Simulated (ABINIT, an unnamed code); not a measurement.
# Excitons of RbPbCl3 (Pm-3m): kernels and approximations, part 2 of 2

Wanted: excitons and ε₂ of RbPbCl3 (Pm-3m), with cost.

ABINIT 10.8.3 and the unnamed code; LDA and many-body steps on it, plane waves. Known limits of the many-body steps: not at the basis limit; no spin-orbit coupling; coarse k mesh; bindings not settled in the k mesh.

So far. Step 5 (Excitons): The lowest state lies at 2.971 eV, 0.667 eV under the direct gap. Step 6 (Triplet (no exchange term)): The lowest triplet lies at 2.836 eV; without spin-orbit coupling triplets are dark, so no spectrum is read.

**7. Beyond Tamm-Dancoff**

Level of this step: Bethe-Salpeter equation on LDA with a scissors shift, plane waves, norm-conserving pseudopotentials (ABINIT).

run.abi reads:

```
acell 3*1.0 Angstrom
rprim 
  5.723076000000 0.000000000000 0.000000000000
  0.000000000000 5.723076000000 0.000000000000
  0.000000000000 0.000000000000 5.723076000000
ntypat 3
znucl 37 82 17
natom 5
typat 1 2 3 3 3
xred 
  0.500000000000 0.500000000000 0.500000000000
  -0.000000000000 -0.000000000000 -0.000000000000
  0.500000000000 -0.000000000000 -0.000000000000
  -0.000000000000 0.500000000000 -0.000000000000
  -0.000000000000 -0.000000000000 0.500000000000
pp_dirpath "pseudos"
pseudos "Rb.upf, Pb.upf, Cl.upf"
ecut 32
ngkpt 2 2 2
nshiftk 1
shiftk 0 0 0
kptopt 1
chksymbreak 0
istwfk *1
occopt 1
irdwfk 1
optdriver 99
bs_calctype 1
mbpt_sciss 1.627 eV
bs_loband 18
nband 30
bs_exchange_term 1
bs_coulomb_term 11
bs_coupling 1
bs_algorithm 1
bs_freq_mesh 0 8 0.05 eV
zcut 0.15 eV
ecuteps 3.6
ecutwfn 16
inclvkb 2
irdscr 1
indata_prefix "in"
outdata_prefix "out"
tmpdata_prefix "tmp"
```

On the command line:

```bash
$ OMP_NUM_THREADS=1 mpirun -n 4 abinit run.abi > log
```

Numbers of over 12 decimals in the logs are rounded to 6 here.

The log of the run:

```text
.Version 10.8.3 of ABINIT. v10.8.2 released Aug 2026.

 Symmetries : space group Pm -3 m (#221); Bravais cP (primitive cubic)
[... echo of the input left out ...]
== DATASET  1 ==================================================================
-   mpi_nproc: 4, omp_nthreads: 1 (-1 if OMP is not activated)

--- !DatasetInfo
iteration_state: {dtset: 1, }
dimensions: {natom: 5, nkpt: 4, mband: 30, nsppol: 1, nspinor: 1, nspden: 1, mpw: 3912, }
cutoff_energies: {ecut:  16.0, pawecutdg:  -1.0, }
electrons: {nelect:   5.20000000E+01, charge:   0.00000000E+00, occopt:   1.00000000E+00, tsmear:   1.00000000E-02, }

 Exciton: Calculation of dielectric properties by solving the Bethe-Salpeter equation
 in frequency domain and reciprocal space on a transitions basis set.
 Based on a program developed by L. Reining, V. Olevano, F. Sottile,
 S. Albrecht, and G. Onida. Incorporated in ABINIT by M. Giantomassi.

.Using double precision arithmetic ; gwpc =  8

[... cell and pseudopotentials left out ...]
--------------------------------------------------------------------------------

 ==== K-mesh for the wavefunctions ====
 Number of points in the irreducible wedge :     4
[... list of points left out ...]
 Together with 48 symmetry operations and time-reversal symmetry
 yields     8 points in the full Brillouin Zone.

 ==== Q-mesh for the screening function ====
 Number of points in the irreducible wedge :     4
[... list of points left out ...]
 Together with 48 symmetry operations and time-reversal symmetry
 yields     8 points in the full Brillouin Zone.

 vcoul_init : cutoff-mode = AUXILIARY_FUNCTION
 q-points for optical limit:   1
     1)      0.000010    0.000020    0.000030
 setmesh: FFT mesh size selected  =    30x   30x   30
          total number of points  =        27000
[...]
q = (  1.721268  0.000000  0.000000) [r.l.u.]
 q = (  0.000000  1.721268  0.000000) [r.l.u.]
 q = (  0.000000  0.000000  1.721268) [r.l.u.]
 q = (  1.721268  0.000000  0.000000) [r.l.u.]
 q = (  0.000000  1.721268  0.000000) [r.l.u.]
 q = (  0.000000  0.000000  1.721268) [r.l.u.]
 Number of electrons calculated from density =   51.9570; Expected =   52.0000
 average of density, n =  0.041073
 r_s =    1.7980
 omega_plasma =   19.5495 [eV]

. Writing resonant excitonic Hamiltonian on file out_BSR; file size=   0.00 [Gb].
. Writing coupling excitonic Hamiltonian on file out_BSC; file size=   0.00 [Gb].
. Direct diagonalization of the full excitonic Hamiltonian, Matrix size= 576
. Using LAPACK sequential version to solve FHv = ev with H positive definite.
 First excitonic eigenvalue:    2.97 [eV].
 Last  excitonic eigenvalue:   11.18 [eV].

 GW  direct gap       3.64  0.00 [eV]
 EXC direct gap       2.97  0.00 [eV]
 EXC binding energy   0.67  0.00 [eV]

 Excitonic eigenvalues up to the GW energy gap [eV]
289 (  2.97  0.00)
290 (  2.97  0.00)
291 (  2.98  0.00)

 Macroscopic dielectric function:
 omega [eV] <KS_RPA_nlf>  <GW_RPA_nlf>  <BSE>
   0.0000   6.5053   0.0000   4.6014   0.0000   5.7956  -0.0000
   0.0500   6.5071   0.0109   4.6019   0.0024   5.7967   0.0062
   0.1000   6.5124   0.0218   4.6031   0.0049   5.7997   0.0123
[...]
0.4000   6.6226   0.0924   4.6276   0.0199   5.8617   0.0508
   0.4500   6.6550   0.1058   4.6347   0.0225   5.8797   0.0577

 Writing KS-RPA macroscopic dielectric function without local fields to file: out_RPA_NLF_MDF
 Writing GW-RPA macroscopic dielectric function without local fields to file: out_GW_NLF_MDF
 Writing EXC Macroscopic dielectric function to file: out_EXC_MDF

== END DATASET(S) ==============================================================
================================================================================

 -outvars: echo values of variables after computation  --------
           etotal      0.0000000000E+00
            nband          30
             nkpt           4
          spgroup         221
 [... the other variables as echoed above ...]

 Calculation completed.
```

This step gave:

| Item | Value |
| --- | --- |
| direct gap of the transition levels | 3.638 eV |
| transitions in the window | 288 |
| lowest state | 2.97 eV |
| binding of the lowest state below the direct gap | 0.6680 eV |
| Coulomb term of one mesh cell | 0.5333 eV |

The binding is 1.3 times the screened Coulomb term of one mesh cell (0.53 eV), so it is not shown settled.

The lowest state lies at 2.970 eV, 0.668 eV under the direct gap.

**8. Dielectric constant by perturbation theory**

This step: unnamed code; DFT, LDA, linear response to an electric field, plane waves, PAW.

The response to a uniform field gives ε∞, a yardstick for the screening that GW builds on its mesh.

input.yaml reads:

```yaml
crystal:
  lattice:
    - [5.723076, 0.0, 0.0]
    - [0.0, 5.723076, 0.0]
    - [0.0, 0.0, 5.723076]
  atoms:
    - { symbol: Rb, position: [0.5, 0.5, 0.5] }
    - { symbol: Pb, position: [0.0, 0.0, 0.0] }
    - { symbol: Cl, position: [0.5, 0.0, 0.0] }
    - { symbol: Cl, position: [0.0, 0.5, 0.0] }
    - { symbol: Cl, position: [0.0, 0.0, 0.5] }
kpoints:
  mp_grid: { grid: [4, 4, 4] }
hamiltonian:
  xc: lda
scf:
  occupations: { method: fixed }
dielectric: {}
```

On the command line:

```bash
$ dft run input.yaml --threads 4 --pin off --max-ram 5529MiB --backend cpu --events-out ev --progress --plain --runs-dir out
```

The log of the run:

```text
Engine: dft, x86_64-unknown-linux-gnu
Pseudopotentials: kind: paw
Pseudopotential: Rb, paw, valence charge 9, recommended cutoff 420 eV (normal), Rb.paw
Pseudopotential: Pb, paw, valence charge 14, recommended cutoff 420 eV (normal), Pb.paw
Pseudopotential: Cl, paw, valence charge 7, recommended cutoff 420 eV (normal), Cl.paw
Functional definition: SPW92
  exchange = slater_x
  correlation = pw_c
[...]
site 2:
[...]
site 3:
[...]
-0.00000   -0.00000   -0.70786
    site 4:
        -0.70786   -0.00000    0.00000
         0.00000   -0.70786    0.00000
        -0.00000    0.00000   -3.77008
  Z* charge neutrality: 2.729e-3 e pre-enforcement
  solved inside a basis spanned on kpoints, on 10×10×10 k-points, which do not settle them: ε∞ is read to err by 2.8e-2, Z* by 4.0e-2 e (field_mesh: kpoints solves on kpoints); Z* is corrected for what the basis lacks
[key lines of the parts left out:]
SCF converged after 8 iterations
Free energy (F): -17912.065408 eV
Fermi energy:    2.358883 eV
```

Wall time 19 s (4 threads); peak memory 0.88 GiB.

The field response gives a mean ε∞ of 3.78, which the model screening below takes as its input.

**9. Model screening**

This step: ABINIT 10.8.3; Bethe-Salpeter equation on LDA with a scissors shift, plane waves, norm-conserving pseudopotentials.

run.abi, as its differences from that of step 7:

```diff
@@ -30,8 +30,8 @@
 bs_loband 18
-nband 30
+nband 36
 bs_exchange_term 1
-bs_coulomb_term 11
-bs_coupling 1
-bs_algorithm 1
-bs_freq_mesh 0 8 0.05 eV
+bs_coulomb_term 21
+bs_coupling 0
+bs_algorithm 2
+bs_freq_mesh 0 10 0.1 eV
 zcut 0.15 eV
@@ -40,3 +40,6 @@
 inclvkb 2
-irdscr 1
+mdf_epsinf 3.78
+irdden 1
+bs_haydock_niter 300
+bs_haydock_tol -0.02 0
 indata_prefix "in"
```

On the command line:

```bash
$ OMP_NUM_THREADS=1 mpirun -n 4 abinit run.abi > log
```

The log of the run:

```text
.Version 10.8.3 of ABINIT. v10.8.2 released Aug 2026.

 Symmetries : space group Pm -3 m (#221); Bravais cP (primitive cubic)
[... echo of the input left out ...]
== DATASET  1 ==================================================================
-   mpi_nproc: 4, omp_nthreads: 1 (-1 if OMP is not activated)

--- !DatasetInfo
iteration_state: {dtset: 1, }
dimensions: {natom: 5, nkpt: 4, mband: 36, nsppol: 1, nspinor: 1, nspden: 1, mpw: 3912, }
cutoff_energies: {ecut:  16.0, pawecutdg:  -1.0, }
[...]
0.1000   6.8726   0.0220   4.9052   0.0050   6.3810   0.0141
   0.2000   6.8944   0.0444   4.9101   0.0100   6.3949   0.0283
[...]
0.8000   7.3856   0.2279   5.0131   0.0428   6.6950   0.1301
   0.9000   7.5485   0.2776   5.0436   0.0491   6.7878   0.1525

== END DATASET(S) ==============================================================
================================================================================

 -outvars: echo values of variables after computation  --------
           etotal      0.0000000000E+00
            nband          36
             nkpt           4
          spgroup         221
 [... the other variables as echoed above ...]

 Calculation completed.
```

Numbers from this step:

```
direct gap of the transition levels : 3.638 eV
transitions in the window           : 720
Coulomb term of one mesh cell       : 0.9442 eV
```

The ε₂ has structure finer than the step of the table below, so its rows give means over 1 eV, whole bins alone (the curve runs from 0 to 10 eV). Peaks (eV: height): BSE 2.7: 21.3, 3.9: 17.8, 4.9: 10.8; no electron-hole interaction 3.6: 12.7, 4.8: 16.2, 6.0: 14.9, 6.4: 9.50, 8.7: 3.78; Kohn-Sham, no shift 2.0: 13.4, 3.2: 17.1, 4.4: 14.5, 4.8: 9.79, 7.1: 3.85.

Mean over the three Cartesian directions of q; broadening 0.15 eV; transition window only. Limits: finite bands, cutoff and mesh; no spin-orbit coupling; coarse k mesh; exciton not shown settled in the k mesh. ε₂ against photon energy; means over each step:

```csv
photon energy (eV),BSE,no electron-hole interaction,"Kohn-Sham, no shift"
1,0.194,0.0578,0.431
2,1.64,0.182,5.42
3,8.84,1.58,6.85
4,8.52,5.11,6.93
5,5.27,7.49,5.11
6,1.40,8.64,1.13
7,1.15,2.38,2.28
8,2.07,1.30,1.79
9,1.37,2.33,1.79
```

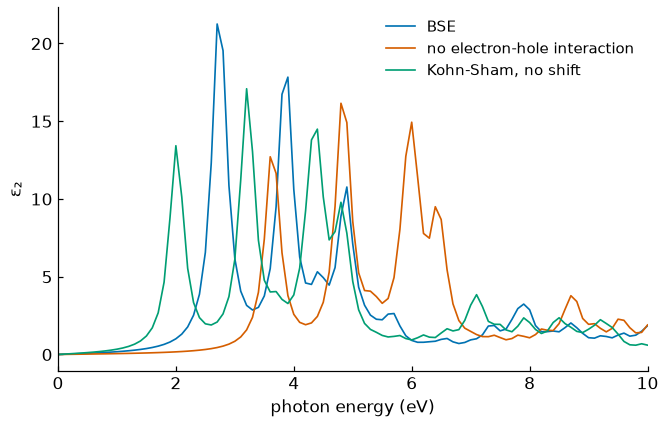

ε₂ against photon energy.

**10. Empty states on the mesh, 4×4×4 mesh, 43 bands**

This step: DFT, LDA, plane waves, norm-conserving pseudopotentials.

run.abi, as its differences from that of step 9:

```diff
@@ -18,28 +18,15 @@
 ecut 32
-ngkpt 2 2 2
+ngkpt 4 4 4
 nshiftk 1
-shiftk 0 0 0
-kptopt 1
+shiftk 0.11 0.21 0.31
+kptopt 3
 chksymbreak 0
+iscf -2
+irdden 1
 istwfk *1
-occopt 1
-irdwfk 1
-optdriver 99
-bs_calctype 1
-mbpt_sciss 1.627 eV
-bs_loband 18
-nband 36
-bs_exchange_term 1
-bs_coulomb_term 21
-bs_coupling 0
-bs_algorithm 2
-bs_freq_mesh 0 10 0.1 eV
-zcut 0.15 eV
-ecuteps 3.6
-ecutwfn 16
-inclvkb 2
-mdf_epsinf 3.78
-irdden 1
-bs_haydock_niter 300
-bs_haydock_tol -0.02 0
+nband 43
+nbdbuf 4
+tolwfr 1e-09
+nstep 60
+prtvol 0
 indata_prefix "in"
```

The log of the run:

```text
.Version 10.8.3 of ABINIT. v10.8.2 released Aug 2026.

 Symmetries : space group Pm -3 m (#221); Bravais cP (primitive cubic)
[... echo of the input left out ...]
== DATASET  1 ==================================================================
-   mpi_nproc: 4, omp_nthreads: 1 (-1 if OMP is not activated)

--- !DatasetInfo
iteration_state: {dtset: 1, }
dimensions: {natom: 5, nkpt: 64, mband: 43, nsppol: 1, nspinor: 1, nspden: 1, mpw: 10983, }
cutoff_energies: {ecut:  32.0, pawecutdg:  -1.0, }
[...]
-0.04340   -0.04318    0.14034    0.21584    0.21654    0.23898    0.24087    0.24247
   0.24856    0.25367    0.25599    0.34085    0.34660    0.34853    0.36763    0.37218
   0.37439    0.42575    0.42839
 prteigrs : prtvol=0 or 1, do not print more k-points.

== END DATASET(S) ==============================================================
================================================================================

 -outvars: echo values of variables after computation  --------
            nband          43
             nkpt          64
          spgroup         221
 [... the other variables as echoed above ...]

 Calculation completed.
```

Numbers from this step:

```yaml
gap: 2.272 eV
k_of_the_valence_top: -0.4725, -0.4475, -0.4225
k_of_the_conduction_bottom: -0.4725, -0.4475, -0.4225
least_direct_gap: 2.272 eV
k_points_computed: 64
lowest_point_of_the_top_converged_band_above_the_valence_top: 7.931 eV
```

On this mesh the gap is 2.272 eV.

**11. Denser, shifted k mesh (4×4×4)**

This step: Bethe-Salpeter equation on LDA with a scissors shift, plane waves, norm-conserving pseudopotentials.

run.abi, as its differences from that of step 10:

```diff
@@ -23,10 +23,23 @@
 chksymbreak 0
-iscf -2
+istwfk *1
+occopt 1
+irdwfk 1
+optdriver 99
+bs_calctype 1
+mbpt_sciss 1.627 eV
+bs_loband 18
+nband 36
+bs_exchange_term 1
+bs_coulomb_term 21
+bs_coupling 0
+bs_algorithm 2
+bs_freq_mesh 0 10 0.1 eV
+zcut 0.15 eV
+ecuteps 3
+ecutwfn 16
+inclvkb 2
+mdf_epsinf 3.78
 irdden 1
-istwfk *1
-nband 43
-nbdbuf 4
-tolwfr 1e-09
-nstep 60
-prtvol 0
+bs_haydock_niter 300
+bs_haydock_tol -0.02 0
 indata_prefix "in"
```

The log of the run:

```text
.Version 10.8.3 of ABINIT. v10.8.2 released Aug 2026.

 Symmetries : space group Pm -3 m (#221); Bravais cP (primitive cubic)
[... echo of the input left out ...]
== DATASET  1 ==================================================================
-   mpi_nproc: 4, omp_nthreads: 1 (-1 if OMP is not activated)

--- !DatasetInfo
iteration_state: {dtset: 1, }
dimensions: {natom: 5, nkpt: 64, mband: 36, nsppol: 1, nspinor: 1, nspden: 1, mpw: 3878, }
cutoff_energies: {ecut:  16.0, pawecutdg:  -1.0, }
[...]
0.1000   3.5328   0.0047   2.8549   0.0015   3.2969   0.0031
   0.2000   3.5375   0.0094   2.8564   0.0031   3.2999   0.0061
[...]
0.8000   3.6359   0.0422   2.8878   0.0129   3.3632   0.0263
   0.9000   3.6659   0.0491   2.8969   0.0146   3.3819   0.0302

== END DATASET(S) ==============================================================
================================================================================

 -outvars: echo values of variables after computation  --------
           etotal      0.0000000000E+00
            nband          36
             nkpt          64
          spgroup         221
 [... the other variables as echoed above ...]

 Calculation completed.
```

Numbers from this step:

* direct gap of the transition levels: 3.899 eV
* transitions in the window: 5760
* Coulomb term of one mesh cell: 0.4721 eV

The ε₂ has structure finer than the step of the table below, so its rows give means over 0.5 eV, whole bins alone (the curve runs from 0 to 10 eV). Peaks (eV: height): BSE 4.20: 6.20, 5.00: 4.89, 8.10: 2.37; no electron-hole interaction 5.80: 4.19, 9.00: 2.53; Kohn-Sham, no shift 4.10: 4.19, 7.30: 2.53.

Mean over the three Cartesian directions of q; broadening 0.15 eV; transition window only. Limits: finite bands, cutoff and mesh; no spin-orbit coupling; exciton not shown settled in the k mesh. Table of ε₂ by photon energy; means over each step:

```csv
photon energy (eV),BSE,no electron-hole interaction,"Kohn-Sham, no shift"
0.5,0.0159,0.00785,0.0248
1.0,0.0347,0.0166,0.0582
1.5,0.0613,0.0274,0.124
2.0,0.107,0.0425,0.464
2.5,0.211,0.0667,1.33
3.0,0.716,0.116,2.57
3.5,3.05,0.307,3.45
4.0,4.89,1.14,3.94
4.5,4.47,2.11,3.73
5.0,4.45,3.45,3.26
5.5,3.03,3.78,2.63
6.0,2.41,3.88,2.10
6.5,1.67,3.41,1.79
7.0,1.50,2.77,2.05
7.5,1.45,2.22,2.41
8.0,2.01,1.85,2.20
8.5,1.83,1.89,2.10
9.0,1.56,2.44,1.82
9.5,1.47,2.24,0.977
```

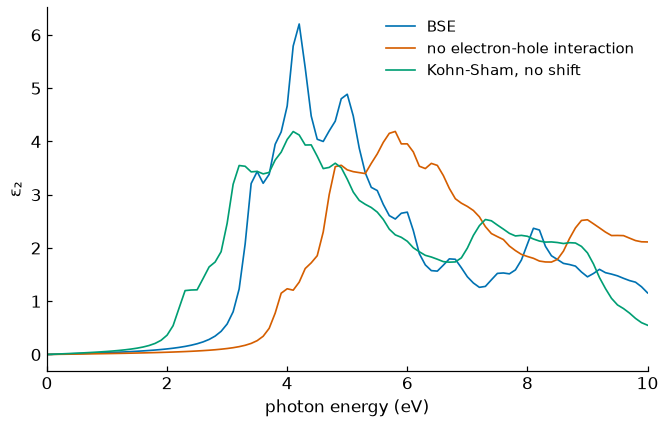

ε₂, plotted against photon energy.

**12. The runs together**

```csv
run,mesh,transitions,broadening (eV),direct gap (eV),lowest state (eV),binding (eV),mesh cell's term (eV),tallest peak (eV),height
excitons,2×2×2,720,0.15,3.638,2.971,0.667,0.533,3.00,28.3
triplet (no exchange term),2×2×2,288,0.15,3.638,2.836,0.802,0.533,-,-
beyond Tamm-Dancoff,2×2×2,288,0.15,3.638,2.970,0.668,0.533,2.95,27.4
model screening,2×2×2,720,0.15,3.638,-,-,0.944,2.70,21.3
"denser, shifted k mesh (4×4×4)",4×4×4,5760,0.15,3.899,-,-,0.472,4.20,6.20
```

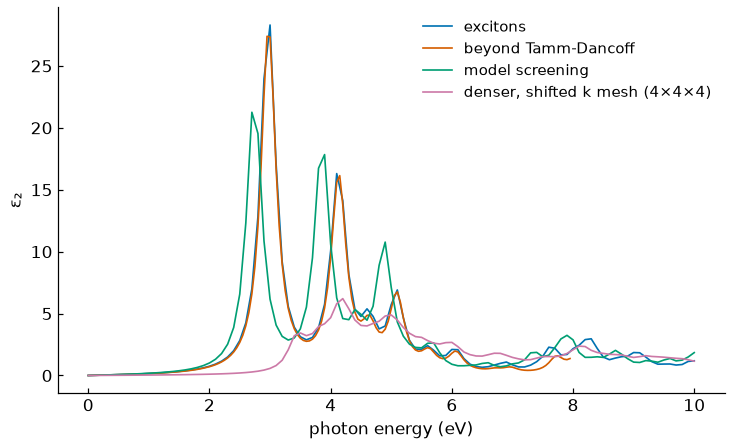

The spectra of the runs.

**13. Summary of results**

```
excitons                       : lowest state 2.971 eV (not settled in the k mesh)
triplet (no exchange term)     : lowest state 2.836 eV (not settled in the k mesh)
beyond Tamm-Dancoff            : lowest state 2.970 eV (not settled in the k mesh)
model screening                : tallest peak 2.7 eV
denser, shifted k mesh (4×4×4) : tallest peak 4.2 eV
```

**Reading.** On the 2×2×2 mesh the lowest exciton lies at 2.971 eV, 0.667 eV below the direct gap; one cell of the mesh carries a screened Coulomb term of 0.53 eV, so this binding is not shown settled. Triplet (no exchange term), against «excitons (2×2×2)»: the lowest state moves by −0.135 eV (keys changed: nband, bs_exchange_term and bs_freq_mesh). Triplets are dark. Beyond Tamm-Dancoff, against «excitons (2×2×2)»: the lowest state stays within 0.01 eV (keys changed: nband, bs_coupling and bs_freq_mesh). Model screening, against «excitons (2×2×2)»: the tallest peak goes from 3.00 eV to 2.70 eV (keys changed: bs_coulomb_term, bs_algorithm, irdscr, mdf_epsinf, irdden, bs_haydock_niter and bs_haydock_tol). Denser, shifted k mesh (4×4×4), against «model screening (2×2×2)»: the tallest peak goes from 2.70 eV to 4.20 eV (keys changed: ngkpt, shiftk, kptopt and ecuteps). For «beyond Tamm-Dancoff» the program prints the energy to 0.01 eV alone, so further digits and smaller shifts mean nothing. A rigid shift treats all transitions alike. In the G0W0 table the openings from the upper filled bands to the empty bands at the same k run from +1.63 to +2.26 eV (median +1.91), where the shift is +1.63 eV, so peaks stand off by such differences. Lines within a few meV of each other can be one level split by numerical noise, or distinct levels. Screening is static and electronic alone, and only transitions inside the band window count. The 2×2×2 mesh is coarse for this cell, which bears on the long-range parts of exchange and screening. Where an edge is built on 6p states of lead, bismuth or thallium, scalar-relativistic gaps usually stand too wide, by a few tenths to over one eV. The many-body steps are scalar-relativistic: spin-orbit coupling is not in them.

[Paths, hosts, dates, memory and timing lines, banners, echoed tables and standing remarks are left out of the program output.]

[Logs are printed without paths, hosts, clocks, repeated set-up lines and the standing remarks that a program may print on its own settings, such as how far it seeks lower states.]

[Runs of the session that timed out or met a known fault of the program may be left out.]

[Hosts, paths, dates, database ids (printed as entryN), source tags and the programs' standing remarks are cut or masked in the printed files.]

[G0W0 gaps are taken among the corrected bands and points alone; a level outside them can change the order at an edge.]

[Where the unnamed code stands beside ABINIT at settings called matched, ABINIT's density can come from a denser mesh and the files from another edition; pairs whose starting gaps differed by over 0.03 eV were left out, so agreement reads better than it is.]
